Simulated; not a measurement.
# C2F (quartet): correlated methods under varied settings

Aim: run C2F (quartet) at one geometry under a spread of methods and options, and see what each costs and gives.

The runs use an electronic-structure code, Gaussian basis; the settings change from run to run.

27 further runs of the same task are left out: 6 for a known fault of the program, 11 that didn't finish, 10 set aside as unsound or not needed.

## 1. The system

The geometry is a PBE0/def2-TZVP stationary point (not a proven minimum).

3 atoms, charge 0, spin multiplicity 4.

Atoms are counted from 1 here; the program's logs count them from 0.

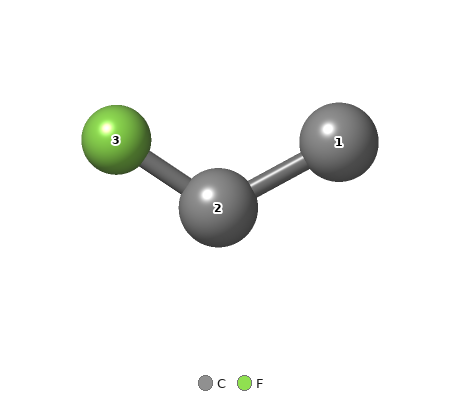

The structure; carbon grey, fluorine green; atoms are numbered from 1 in the order of the file.

Geometry (Å):

```xyz
3
charge 0, multiplicity 4
C     0.0000   -0.2306    1.3824
C     0.0000    0.5040    0.1387
F     0.0000   -0.1728   -0.9617
```

## 2. CASSCF(9,6)/cc-pVDZ

File in.yaml:

```yaml
crystal:
  periodic: [false, false, false]
  atoms:
    - {symbol: C, position_ang: [0.000000, -0.230648, 1.382426]}
    - {symbol: C, position_ang: [0.000000, 0.503978, 0.138719]}
    - {symbol: F, position_ang: [0.000000, -0.172798, -0.961661]}
basis:
  gaussian: {orbitals: cc-pVDZ, fitting: {mean_field: def2-universal-jkfit}}
magnetization: {spin_polarized: false, initial_magnetization: 3}
hamiltonian: {pseudopotentials: {relativity: scalar}}
correlation: {active_space: {window: {electrons: 9, orbitals: 6}, states: [{multiplicity: 4, weights: [1, 1, 0.5]}], root: 2}}
accuracy: high
output: {forces: true}
```

Run with:

```bash
dft run in.yaml --threads 1 --pin off --events-out ev --progress --plain --max-ram 2393MiB
```

The log of the run:

```text
Functional definition: HF
  name "HF"
  cite "Fock, Z. Phys. 61, 126 (1930) doi:10.1007/BF01340294"
  parent pbe
  exchange = exact_x
  correlation = 0
227 factors; integrals over basis functions are off by at most 1.8e-1 eV
mean field evaluation 1: about -4761.4714 eV, gradient 1.8e1 eV
mean field evaluation 2: about -4762.4761 eV, gradient 9.0e0 eV
mean field evaluation 4: about -4762.8524 eV, gradient 1.3e0 eV
mean field evaluation 8: about -4763.0170 eV, gradient 3.2e-1 eV
mean field evaluation 16: about -4761.5671 eV, gradient 7.2e-5 eV
mean field evaluation 32: about -4760.9348 eV, gradient 4.0e-1 eV
mean field evaluation 64: about -4760.9387 eV, gradient 1.0e-8 eV
mean field -4763.02007153 eV, -175.0377591378 hartree, gradient 2.3e-8 eV, S^2 3.750000; 8 other end points of the search recorded, 0 dependent functions left out
reference -4763.02007153 eV, -175.0377591378 hartree; 12, 9 occupied and 30, 33 virtual orbitals, 227 factors
state -4762.64732024 eV, -175.0240607806 hartree
state -4761.35653140 eV, -174.9766251655 hartree
state -4760.06459395 eV, -174.9291473399 hartree
the calculation of the forces begins
Total energy: -4760.06459395 eV, -174.9291473399 hartree
Relativity: scalar
Atom 0 at     0.000000    -0.230648     1.382426 Å, force     0.000000     3.875284    -4.309531 eV/Å
Atom 1 at     0.000000     0.503978     0.138719 Å, force    -0.000000    -4.581165     5.605510 eV/Å
Atom 2 at     0.000000    -0.172798    -0.961661 Å, force     0.000000     0.705881    -1.295979 eV/Å
Dipole moment:    -0.000000    -0.092058    -0.076163 e Å
```

Run time: 2 s. Hardware: 1 thread of Arm Neoverse V1, shared host.

From the report: 20 determinants; active occupations (of the averaged states) 2.00, 2.00, 1.40, 1.40, 1.20, 1.00.

## 3. CASSCF(7,5)/cc-pVDZ

File in.yaml:

```yaml
crystal:
  periodic: [false, false, false]
  atoms:
    - {symbol: C, position_ang: [0.000000, -0.230648, 1.382426]}
    - {symbol: C, position_ang: [0.000000, 0.503978, 0.138719]}
    - {symbol: F, position_ang: [0.000000, -0.172798, -0.961661]}
basis:
  gaussian: {orbitals: cc-pVDZ}
magnetization: {spin_polarized: false, initial_magnetization: 3}
correlation: {active_space: {window: {electrons: 7, orbitals: 5}}}
```

The command is unchanged.

The log of the run:

```text
Functional definition: HF
  name "HF"
  cite "Fock, Z. Phys. 61, 126 (1930) doi:10.1007/BF01340294"
  parent pbe
  exchange = exact_x
  correlation = 0
394 factors; integrals over basis functions are off by at most 1.2e-3 eV
mean field evaluation 1: about -4758.4920 eV, gradient 1.8e1 eV
mean field evaluation 2: about -4758.4965 eV, gradient 1.8e1 eV
mean field evaluation 4: about -4759.7767 eV, gradient 3.9e0 eV
mean field evaluation 8: about -4760.0193 eV, gradient 6.5e-1 eV
mean field evaluation 16: about -4760.0485 eV, gradient 2.4e-6 eV
mean field evaluation 32: about -4759.5911 eV, gradient 8.2e-4 eV
mean field evaluation 64: about -4758.6053 eV, gradient 7.5e-5 eV
mean field -4760.04848527 eV, -174.9285553568 hartree, gradient 2.4e-6 eV, S^2 3.750000; 8 other end points of the search recorded, 0 dependent functions left out
reference -4760.04848527 eV, -174.9285553568 hartree; 12, 9 occupied and 30, 33 virtual orbitals, 394 factors
state -4760.07281135 eV, -174.9294493239 hartree
Total energy: -4760.07281135 eV, -174.9294493239 hartree
```

Run time: 2.8 s. Hardware: 1 thread of Arm Neoverse V1, shared host.

From the report: 10 determinants; active occupations 2.00, 2.00, 1.00, 1.00, 1.00.

## 4. BCCD on UHF/cc-pVDZ

Edit in.yaml of step 3 so:

```diff
@@ -8,3 +8,4 @@
   gaussian: {orbitals: cc-pVDZ}
-magnetization: {spin_polarized: false, initial_magnetization: 3}
-correlation: {active_space: {window: {electrons: 7, orbitals: 5}}}
+magnetization: {spin_polarized: true, initial_magnetization: 3}
+correlation: {method: bccd, electrons: all}
+output: {forces: true}
```

Launched as before.

The log of the run, cut to the lines that bear on the results:

```text
Functional definition: HF
  name "HF"
  cite "Fock, Z. Phys. 61, 126 (1930) doi:10.1007/BF01340294"
  parent pbe
[...]
394 factors; integrals over basis functions are off by at most 1.2e-3 eV
[...]
mean field -4760.19777909 eV, -174.9340418038 hartree, gradient 2.0e-6 eV, S^2 3.760687; 8 other end points of the search recorded, 0 dependent functions left out
determinant -4760.19777909 eV, -174.9340418038 hartree, with singles and doubles -4770.82807511 eV, -175.3246979769 hartree
determinant -4759.85103696 eV, -174.9212992652 hartree, with singles and doubles -4770.44959081 eV, -175.3107889353 hartree
determinant -4759.77178665 eV, -174.9183868701 hartree, with singles and doubles -4770.74091618 eV, -175.3214949452 hartree
determinant -4759.18151895 eV, -174.8966949322 hartree, with singles and doubles -4769.58064566 eV, -175.2788557900 hartree
determinant -4760.19777909 eV, -174.9340418038 hartree, with singles and doubles -4770.86428367 eV, -175.3260286168 hartree
determinant -4759.85103696 eV, -174.9212992652 hartree, with singles and doubles -4770.72441545 eV, -175.3208885548 hartree
determinant -4759.77178665 eV, -174.9183868701 hartree, with singles and doubles -4770.82590591 eV, -175.3246182603 hartree
reference -4760.19777909 eV, -174.9340418038 hartree; 12, 9 occupied and 30, 33 virtual orbitals, 394 factors
second order -9.69862700 eV of doubles, -0.00000000 eV of singles
cycle   1  -10.63332308 eV  change    3.3e-2 eV  update   3.5e-2
[...]
cycle  26  -10.62357832 eV  change    1.1e-7 eV  update   3.5e-8
[...]
Total energy: -4770.82135741 eV, -175.3244511060 hartree
Atom 0 at     0.000000    -0.230648     1.382426 Å, force    -0.000000    -0.523622     0.811357 eV/Å
Atom 1 at     0.000000     0.503978     0.138719 Å, force    -0.000000     0.905456    -0.272073 eV/Å
Atom 2 at     0.000000    -0.172798    -0.961661 Å, force     0.000000    -0.381834    -0.539284 eV/Å
Dipole moment:    -0.000000     0.147400    -0.196460 e Å
```

Run time: 43 s. Hardware: 1 thread of Arm Neoverse V1, shared host.

From the report: ⟨S²⟩ of the determinant 3.761 (pure quartet: 3.75); correlation -10.6236 eV; largest double amplitude 0.12.

## 5. The runs in one table

```
                                                             level  correlated  functions  energy (eV)   time
CASSCF(9,6)/cc-pVDZ (excited root 2 of an average, relativity set)                     42   -4760.0646    2 s
                                               CASSCF(7,5)/cc-pVDZ                     42   -4760.0728  2.8 s
                                               BCCD on UHF/cc-pVDZ         all         42   -4770.8214   43 s
```

## 6. What came out

| quantity | value |
| --- | --- |
| runs | 3 |
| quickest | CASSCF(9,6)/cc-pVDZ (excited root 2 of an average, relativity set), 2 s |
| slowest | BCCD on UHF/cc-pVDZ, 43 s |

Total energies in different bases, with other cores or another treatment of relativity can't be set against each other. BCCD on UHF/cc-pVDZ took 21 times as long as CASSCF(9,6)/cc-pVDZ (excited root 2 of an average, relativity set); the jobs differ in more than the method.
